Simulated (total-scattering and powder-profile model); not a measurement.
# GeS on a powder diffractometer, simulated

GeS in the orthorhombic space group Pnma, a = 10.481 Å, b = 3.646 Å and c = 4.299 Å. The scan is simulated, not measured: kinematic lines for Co Kα₁ and Kα₂ radiation, an instrument's peak width, crystallites of 60 nm and a microstrain of 0.02 %, a background and counting noise; each point is the mean of five steps.

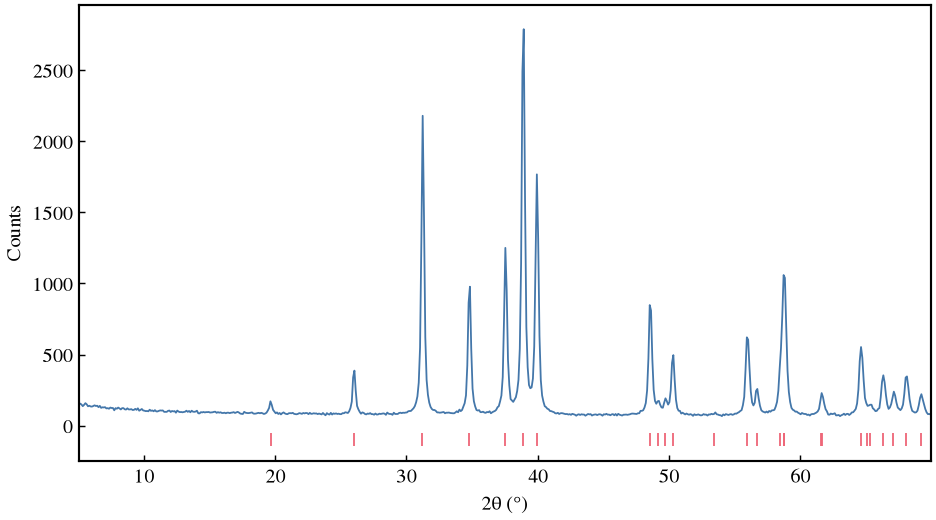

The ticks mark the lines that reach 0.4 % of the strongest. Of the 20 that reach 3 % of the strongest, 18 form maxima of their own and two merge with neighbours. The highest peak, at 38.90°, is (111) with d = 2.688 Å. Kα₂ sets a second peak of half the height beside each line, 0.17° higher for (610) at 69.2°, where a line is 0.27° wide, so that the two merge.
